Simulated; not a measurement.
Ag4N: geometry relaxation (part 2 of 2)

Ag4N (slab, 5 atoms in the cell); DFT PBEsol, scalar-relativistic, plane waves, PAW, no spin polarisation; cutoff 420 eV, 10×10×1 k-mesh, Gaussian smearing of 0.1 eV. The structure derives from an entry of the Crystallography Open Database. The input holds or restrains some coordinates. It belongs to a series of runs on one base structure; here: N put at a top Ag site.

Geometry of the input (Å; fractional positions):
```
2.8669  0.0000  0.0000
0.0000  2.8669  0.0000
0.0000  0.0000  25.0816
Ag 0.5000  0.5000  0.3389
Ag 0.0000  0.0000  0.4197
Ag 0.5000  0.5000  0.5008
Ag 0.0000  0.0000  0.5799
N  0.0000  0.0000  0.6660
```

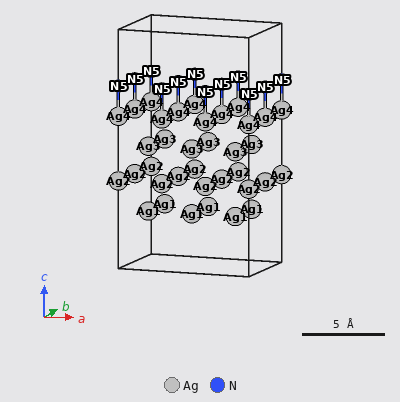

**Figure 1.** The geometry at step 3 of the log (ball-and-stick view of the 3 × 2 repeat of the cell, with the vacuum cut short, seen slightly off an axis; atoms are numbered from 1 in the order of the input).

What the program printed, continued:
```
SCF iter   1: F=—  HF=-30461.472891 eV  |F-HF|=—  |Δ(HF+E_count)|=         —  Δρ=3.51e-4  dr2=3.30e-4  ethr=6.03e-6  p=-0.156 e·Å  D=-1.37e-1 V/Å  ΔV_dip=3.44 eV  dr2_dipole=3.66e-5  V_vac-E_F(+/−)=7.85/4.41 eV  ⟨swp⟩=2.0  Hψ=1713  notcnv=0  defer=10
efield: sawtooth ramp at fractional position 0.9825 (handed on by an earlier solve), width 0.0400; the density the first Hamiltonian is built on has a dipole p = -0.156 e·Å; the dipole correction subtracts the counter field D = -1.37e-1 V/Å, which shifts the + side's vacuum level by +3.44 eV against the − side's; the planar-averaged density in the ramp window peaks in size at 2.1e-7 e/Å³
preconditioner: auto → LDOS  [metal: Δε(μ)=0.033 eV  Ē_g=9.057 eV  σ=0.100 eV  W_gap=0.18  n_scr=46 (ndim 8)  ℏωp=18.1 eV  f_vac=0.571  D(μ)=2.06/eV (n_scr^D=10)  β→1.0]
SCF iter   2: F=—  HF=-30461.472862 eV  |F-HF|=—  |Δ(HF+E_count)|=   2.95e-5  Δρ=1.45e-4  dr2=4.45e-5  ethr=4.07e-7  p=-0.156 e·Å  D=-1.37e-1 V/Å  ΔV_dip=3.44 eV  dr2_dipole=8.38e-6  V_vac-E_F(+/−)=7.85/4.40 eV  ⟨swp⟩=2.0  Hψ=1690  notcnv=0  defer=23
SCF iter   3: F=—  HF=-30461.472768 eV  |F-HF|=—  |Δ(HF+E_count)|=   9.41e-5  Δρ=6.35e-5  dr2=3.05e-5  ethr=5.49e-8  p=-0.156 e·Å  D=-1.37e-1 V/Å  ΔV_dip=3.44 eV  dr2_dipole=5.85e-6  V_vac-E_F(+/−)=7.85/4.41 eV  ⟨swp⟩=2.1  Hψ=1522  notcnv=0  defer=23
SCF iter   4: F=—  HF=-30461.472767 eV  |F-HF|=—  |Δ(HF+E_count)|=   1.31e-6  Δρ=3.71e-5  dr2=6.35e-6  ethr=3.77e-8  p=-0.156 e·Å  D=-1.37e-1 V/Å  ΔV_dip=3.44 eV  dr2_dipole=7.89e-7  V_vac-E_F(+/−)=7.85/4.41 eV  ⟨swp⟩=2.0  Hψ=1356  notcnv=0  defer=23
SCF iter   5: F=—  HF=-30461.472766 eV  |F-HF|=—  |Δ(HF+E_count)|=   1.07e-7  Δρ=1.17e-5  dr2=8.16e-7  ethr=7.83e-9  p=-0.156 e·Å  D=-1.37e-1 V/Å  ΔV_dip=3.44 eV  dr2_dipole=2.23e-7  V_vac-E_F(+/−)=7.85/4.41 eV  ⟨swp⟩=1.8  Hψ=1264  notcnv=0  defer=23
SCF iter   6: F=-30461.472767 eV  HF=-30461.472767 eV  |F-HF|=4.58e-8  |Δ(HF+E_count)|=   2.90e-7  Δρ=3.43e-6  dr2=4.50e-8  ethr=1.23e-10  p=-0.156 e·Å  D=-1.37e-1 V/Å  ΔV_dip=3.44 eV  dr2_dipole=6.47e-10  V_vac-E_F(+/−)=7.85/4.41 eV  ⟨swp⟩=14.8  Hψ=8337  notcnv=0
SCF 6 converged in 6 iterations: F = -30461.472767 eV  dr2 = 4.50e-8
relax step   6: F+E_penalty+E_count = -30461.47276679 eV  Δ(F+E_penalty+E_count) = -1.137e-4 eV  max|allowed force component| = 3.218e-3 eV/Å  Δτ_max = 0.0039 Å  (6 SCF iters, accepted)
```

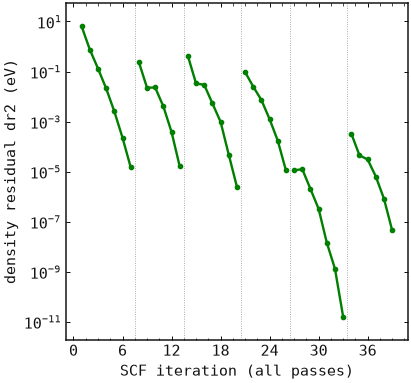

**Figure 2.** Convergence of the self-consistent field: density residual dr2 against the SCF iteration. The dotted lines part the SCF passes of the relaxation: geometry steps, rejected trials and re-solves on a re-selected basis. The 6 passes take 6 to 7 iterations each, 39 in all.

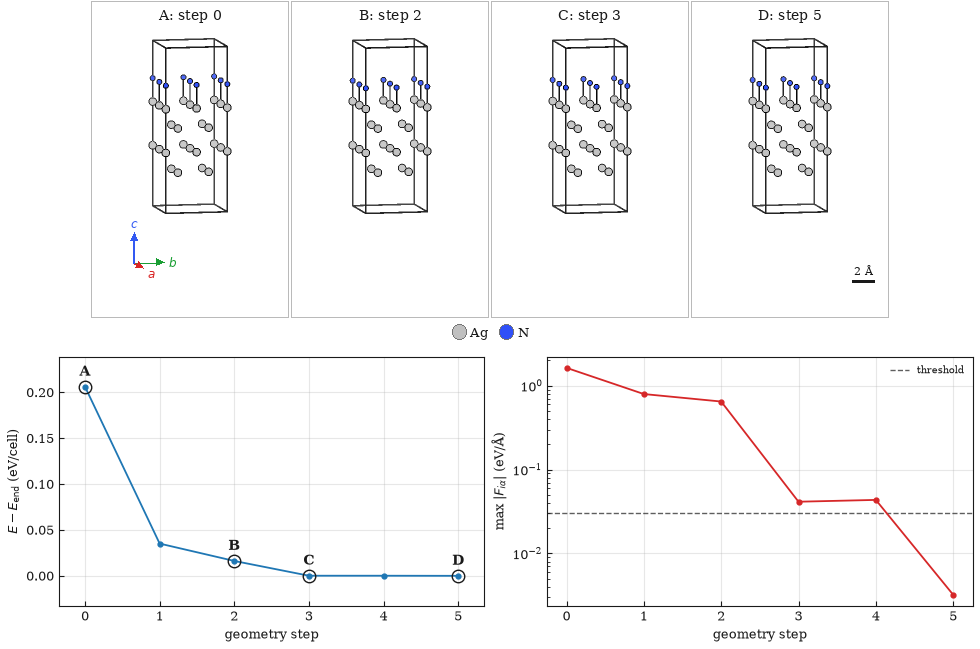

**Figure 3.** Frames of the restrained relaxation (ball-and-stick view of the 2 × 2 repeat of the cell, with the vacuum cut short, seen slightly off an axis) above the curves, on which the letters mark them (the first geometry is step 0 here and step 1 in the log).

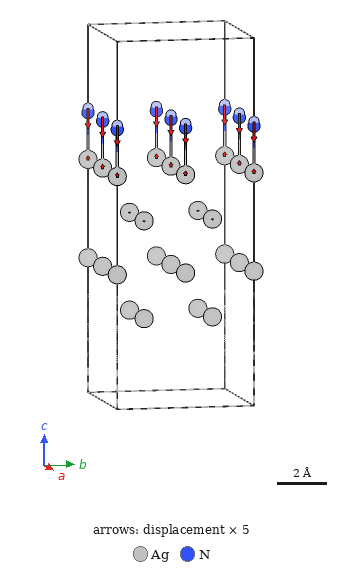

**Figure 4.** Start (faint) and end (solid) with the displacements as red arrows, magnified 5 times (ball-and-stick view of the 2 × 2 repeat of the cell, with the vacuum cut short, seen slightly off an axis). The atom that moves furthest is N5 (0.18 Å). Largest moves by element: N 0.18 Å, Ag 0.05 Å. The lattice vectors keep their values. Among the contacts that change: Ag4–N5 2.160 → 1.938 Å. After 5 geometry steps the energy has fallen by 0.206 eV per cell of the calculation. Largest force component left free by the constraints: 1.6 eV/Å at the start, 0.0032 eV/Å at the end. (Atoms are counted from 1 in the order of the input.)

```
WARN: The output density's exchange-correlation potential varies sharply where the density is thin. Do not read a vacuum level from v_tot or v_xc, or from such a field of the output density. On a cell that repeats whose density bears no net charge and no dipole along the vacuum's axis use v_es (v_loc + v_h of the components); under efield.dipole_correction with no amplitude use v_es + v_field, which holds any external_charges[].barrier, or the levels of the report's work_function block, which leave it out; under a non-zero efield.amplitude the vacuum is tilted and has no level; on a cell that repeats and bears such a dipole with no correction it is tilted too, and efield.dipole_correction with no amplitude gives each side of its ramp a level where efield: is served; in a cell that repeats whose density bears a net charge (total_charge, or a fill off its count) it is curved and has none; of a slab under crystal.periodic whose density bears no net charge use v_es, which has a level on each side, short of where the two are joined; of another it falls or rises all the way out and has none; of a slab beside external_charges read slab_vacuum_level instead, which it has where they leave it neutral. The grid or the basis barely resolves most such structure, and the values can differ between equally converged runs; as a rule a tighter scf.convergence.dr2_threshold does not remove it. Where the density itself ripples (under the LDA too) a higher basis.ecutwfc lessens it. The files hold the spikes' plane waves up to the density's cutoff. Files: v_tot_of_output_density and the like, and their columns of v_z.tsv (output.write_potential); v_xc_of_output_density and the like, and their columns of v_comp_z.tsv (output.write_potential_components). Measured: with its Gaussian average of σ = 0.25 Å subtracted twice, the exchange-correlation potential is over 0.1 eV at 20 of the grid points where the equally averaged density (valence and model cores) is under 1e-3 e/Å³, and 0.268 eV at the most among them, at an averaged density of 5.0e-7 e/Å³. The input density's (outcome.potential() and, of a run that writes arrays, v_tot and v_xc) is over 0.1 eV, so measured, at 359 points of its own thin density, 0.211 eV at the most. See output.write_potential in the manual, Limitations
SCF converged after 6 iterations
Free energy (F): -30461.472767 eV
Harris-Foulkes:  -30461.472767 eV  (|F-HF|=4.58e-8)
Internal energy: -30461.462507 eV  (E = F + TS)
E sigma→0 (E₀):  -30461.467637 eV
Entropy (-TS):   -0.010259 eV (-2.052 meV/atom)
Fermi energy:    2.014817 eV
Dipole field:    D = -0.137160 V/Å  (p = -0.156260 e·Å, saw-weighted, corrected)
Work function:   Φ+ = 7.8459 eV   Φ− = 4.4057 eV
Levels:          The Fermi level and band energies are counted from a zero that moves with the ramp; work functions are not
--- Per-component energies (eV) ---
  E_band       = -2119.929519
  E_kinetic    = 2224.151124
  E_local      = -137452.240444  (includes V_loc(G=0)·N_el)
  E_nonlocal   = 376.825439
  E_hartree    = 67702.596983
  E_xc         = -788.309065
  E_vxc        = -1005.442715  (∫ρ·V_xc dr)
  E_paw        = -15457.666555  (= ΣΔE_a)
  E_vpaw       = -1660.103589  (= ΣTr[D̂ρ^β])
  E_aug_tail   = 0.001251  (compensation charges beyond the density's cutoff)
  E_efield     = 0.010716  (sawtooth field / dipole correction)
  E_vefield    = -8.356738  (∫n·V_field dr)
  E_ewald      = 52931.848988
  E_core_change = 1.319055  (= ΣΔE_core)
  E_smearing   = -0.010259  (= −TS)
  E_closure    = 0.000000  (closes the sum)
  Σ components = -30461.472767   (vs F -30461.472767, Δ=0.00e0)
--- Forces (eV/Å), atoms counted from 1 ---
  atom   1  Ag     0.00000000     0.00000000     0.14698911
  atom   2  Ag     0.00000000     0.00000000    -0.14609302
  atom   3  Ag     0.00000000     0.00000000    -0.00174005
  atom   4  Ag    -0.00000000     0.00000000     0.00321830
  atom   5  N     -0.00000000     0.00000000    -0.00242212
  max |Σ_I F_I| component: 4.78e-5 eV/Å
--- Band table (eV; the first three rows and the last of 21) ---
  k-point 0: bands = ["-90.2314", "-89.8897", "-89.8703", "-89.5666", "-53.9120", "-53.5707", "-53.5707", "-53.4281", "-53.3506", "-53.3506", "-53.3413", "-53.3135", "-53.3135", "-53.0574", "-53.0349", "-53.0349", "-11.3980", "-5.4467", "-4.4268", "-4.2295", "-4.1540", "-3.8720", "-3.8003", "-3.2982", "-2.9161", "-2.7157", "-2.7157", "-2.4525", "-2.2527", "-2.2527", "-1.8292", "-1.6468", "-1.5253", "-1.5253", "-1.4254", "-1.1322", "-0.9003", "-0.8978", "-0.8751", "-0.8751", "1.0418", "2.9098", "2.9406", "2.9406", "6.4000", "7.6424", "8.1116", "9.7932", "9.9303"]
  k-point 1: bands = ["-90.2308", "-89.8889", "-89.8699", "-89.5660", "-53.9111", "-53.5800", "-53.5699", "-53.4261", "-53.3650", "-53.3491", "-53.3365", "-53.3223", "-53.3136", "-53.0568", "-53.0437", "-53.0343", "-11.3398", "-5.2525", "-4.3225", "-4.1209", "-4.0290", "-3.7938", "-3.6785", "-3.2185", "-2.8722", "-2.7576", "-2.6854", "-2.5335", "-2.2851", "-2.2721", "-1.8745", "-1.7169", "-1.6743", "-1.5906", "-1.3313", "-1.2800", "-1.2385", "-0.9669", "-0.8333", "-0.4926", "1.2841", "2.6592", "2.9659", "3.2995", "6.5793", "7.7917", "8.3125", "9.9542", "10.0992"]
  k-point 2: bands = ["-90.2292", "-89.8867", "-89.8688", "-89.5644", "-53.9089", "-53.6040", "-53.5678", "-53.4224", "-53.3911", "-53.3450", "-53.3450", "-53.3344", "-53.3140", "-53.0667", "-53.0550", "-53.0327", "-11.1815", "-4.7610", "-4.1549", "-3.9042", "-3.7406", "-3.7088", "-3.3100", "-2.9280", "-2.7770", "-2.6965", "-2.6144", "-2.6044", "-2.3825", "-2.3696", "-1.9768", "-1.8960", "-1.8350", "-1.7771", "-1.4428", "-1.3673", "-1.3340", "-1.0315", "-0.8313", "0.0149", "1.7303", "2.1587", "3.0317", "4.1994", "7.1052", "8.2157", "8.8932", "9.3002", "10.4171"]
  k-point 20: bands = ["-90.2188", "-89.8744", "-89.8599", "-89.5539", "-53.8931", "-53.6554", "-53.6554", "-53.4444", "-53.4444", "-53.3915", "-53.3915", "-53.3726", "-53.3607", "-53.1197", "-53.1197", "-53.0470", "-10.1462", "-4.2803", "-4.2792", "-4.1979", "-4.1979", "-3.7335", "-3.5541", "-3.5409", "-3.5409", "-2.4779", "-2.4779", "-2.1948", "-1.4518", "-1.2685", "-1.2685", "-1.1806", "-1.0413", "-0.7949", "-0.6660", "-0.6643", "-0.4022", "0.9583", "0.9583", "2.7519", "4.5580", "4.5580", "6.7322", "6.7322", "8.9873", "9.0228", "9.2038", "9.2038", "9.2967"]
--- Relaxed structure (6 steps of the walk, 6 accepted, 0 SCFs on fresh bases) ---
  F+E_penalty+E_count = -30461.47276679 eV   max|allowed force component| = 3.218e-3 eV/Å
  atoms:
    - { symbol: Ag, position: [0.5, 0.5, 0.33889356540000004] }
    - { symbol: Ag, position: [0.0, 0.0, 0.4197179677000001] }
    - { symbol: Ag, position: [0.5, 0.5, 0.5001453952748813] }
    - { symbol: Ag, position: [-4.408559428484126e-35, 0.0, 0.5817368422038183] }
    - { symbol: N, position: [-3.3589024217021913e-35, 0.0, 0.6590130812736862] }
```

Trajectory as extended XYZ (Å, eV, eV/Å), 6 frames, from step=1 to step=6:
```
5
Lattice="2.8669 0.0000 0.0000 0.0000 2.8669 0.0000 0.0000 0.0000 25.0816" Properties=species:S:1:pos:R:3:forces:R:3 step=1 energy=-30461.26668
Ag    1.4335    1.4335    8.5000    0.0000   0.0000   0.1474
Ag    0.0000    0.0000   10.5272    0.0000   0.0000  -0.1004
Ag    1.4335    1.4335   12.5613    0.0000   0.0000  -0.2009
Ag    0.0000    0.0000   14.5454    0.0000   0.0000   1.6340
N     0.0000    0.0000   16.7054    0.0000   0.0000  -1.4796
5
Lattice="2.8669 0.0000 0.0000 0.0000 2.8669 0.0000 0.0000 0.0000 25.0816" Properties=species:S:1:pos:R:3:forces:R:3 step=2 energy=-30461.43763
Ag    1.4335    1.4335    8.5000    0.0000   0.0000   0.1444
Ag    0.0000    0.0000   10.5272    0.0000   0.0000  -0.1615
Ag    1.4335    1.4335   12.5396    0.0000   0.0000   0.0703
Ag    0.0000    0.0000   14.5949    0.0000   0.0000   0.7420
N     0.0000    0.0000   16.6145    0.0000   0.0000  -0.7958
5
Lattice="2.8669 0.0000 0.0000 0.0000 2.8669 0.0000 0.0000 0.0000 25.0816" Properties=species:S:1:pos:R:3:forces:R:3 step=3 energy=-30461.45655
Ag    1.4335    1.4335    8.5000    0.0000   0.0000   0.1516
Ag    0.0000    0.0000   10.5272    0.0000   0.0000  -0.1132
Ag    1.4335    1.4335   12.5554    0.0000   0.0000  -0.1509
Ag    0.0000    0.0000   14.5738    0.0000   0.0000  -0.5360
N     0.0000    0.0000   16.4654    0.0000   0.0000   0.6479
5
Lattice="2.8669 0.0000 0.0000 0.0000 2.8669 0.0000 0.0000 0.0000 25.0816" Properties=species:S:1:pos:R:3:forces:R:3 step=4 energy=-30461.47264
Ag    1.4335    1.4335    8.5000    0.0000   0.0000   0.1459
Ag    0.0000    0.0000   10.5272    0.0000   0.0000  -0.1566
Ag    1.4335    1.4335   12.5412    0.0000   0.0000   0.0226
Ag    0.0000    0.0000   14.5915    0.0000   0.0000   0.0301
N     0.0000    0.0000   16.5330    0.0000   0.0000  -0.0414
5
Lattice="2.8669 0.0000 0.0000 0.0000 2.8669 0.0000 0.0000 0.0000 25.0816" Properties=species:S:1:pos:R:3:forces:R:3 step=5 energy=-30461.47265
Ag    1.4335    1.4335    8.5000    0.0000   0.0000   0.1461
Ag    0.0000    0.0000   10.5272    0.0000   0.0000  -0.1565
Ag    1.4335    1.4335   12.5412    0.0000   0.0000   0.0227
Ag    0.0000    0.0000   14.5915    0.0000   0.0000   0.0312
N     0.0000    0.0000   16.5330    0.0000   0.0000  -0.0435
5
Lattice="2.8669 0.0000 0.0000 0.0000 2.8669 0.0000 0.0000 0.0000 25.0816" Properties=species:S:1:pos:R:3:forces:R:3 step=6 energy=-30461.47277
Ag    1.4335    1.4335    8.5000    0.0000   0.0000   0.1470
Ag    0.0000    0.0000   10.5272    0.0000   0.0000  -0.1461
Ag    1.4335    1.4335   12.5445    0.0000   0.0000  -0.0017
Ag    0.0000    0.0000   14.5909    0.0000   0.0000   0.0032
N     0.0000    0.0000   16.5291    0.0000   0.0000  -0.0024
```

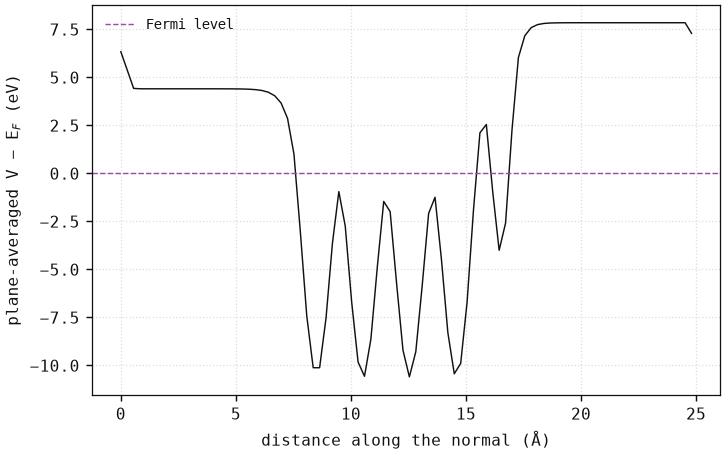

**Figure 5.** Plane average of the electrostatic potential energy of an electron across the cell, from the Fermi level. The vacuum level lies 7.85 eV above the Fermi level on the upper side and 4.41 eV on the lower.

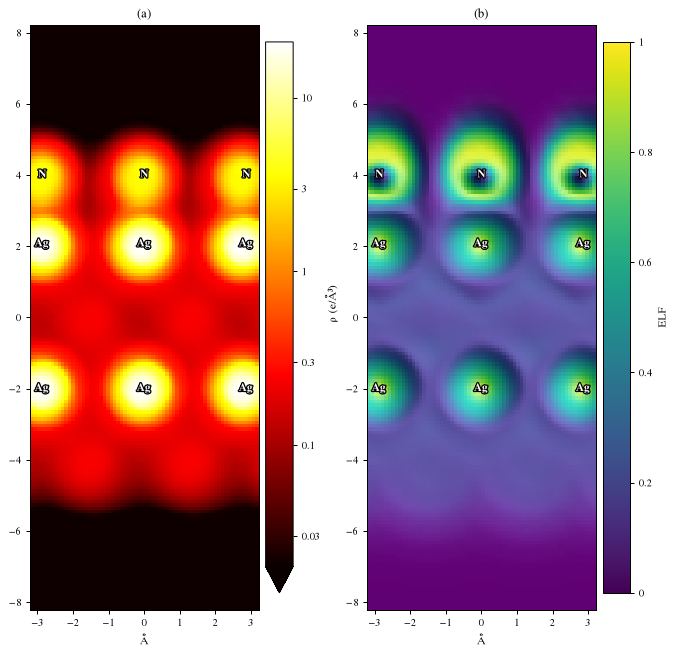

**Figure 6.** (a) valence charge density (pseudo); (b) electron localisation function on the (100) plane of the calculation cell, a cut from vacuum to vacuum. The section cuts through Ag and N sites. Ag–N (1.94 Å): the density is about 1 e/Å³ at the midpoint; the ELF is about 0.25 at the midpoint (a polar contact without a shared pair, in a metal). The density dies away to nearly zero in the vacuum. The strong features right at Ag lie inside the PAW spheres (semicore, d or f shells) and say nothing about bonding. The fields are those of the smooth PAW valence density.

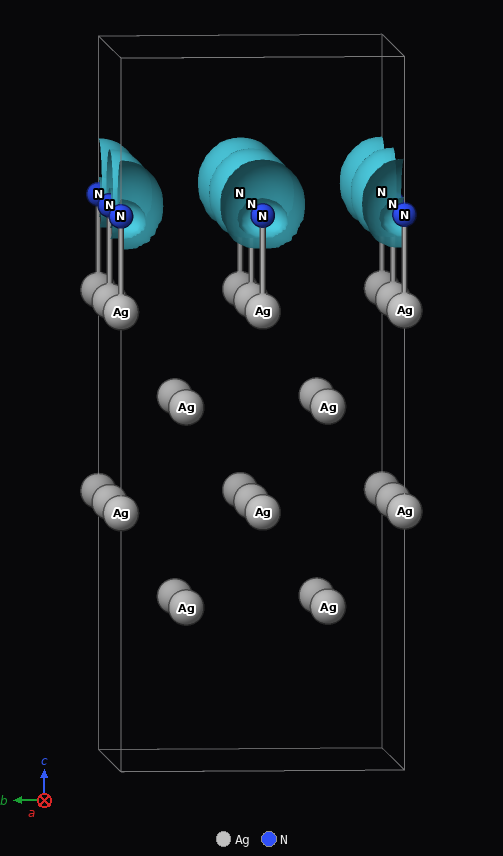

**Figure 7.** Isosurface of the ELF at 0.75 (cyan), seen at an oblique angle. Only the valence region is drawn (cores and ρ < 0.01 e/Å³ removed). Sticks mark near contacts. Along the contacts the grid gives the following. Ag–N (1.94 Å): the ELF is about 0.25 at the midpoint; a polar contact without a shared pair, in a metal.

Timing: the PBEsol relaxation behind this (5 atoms in its input) took 28 s of wall time on 2 threads of Intel Xeon 6975P-C (Granite Rapids), with a peak memory of 0.59 GiB. Command: `dft run input.yaml --threads 2 --pin off --max-ram 5120MiB --backend cpu --events-out ev --progress --plain --runs-dir out`. The host was shared with other jobs. The program was a development build.
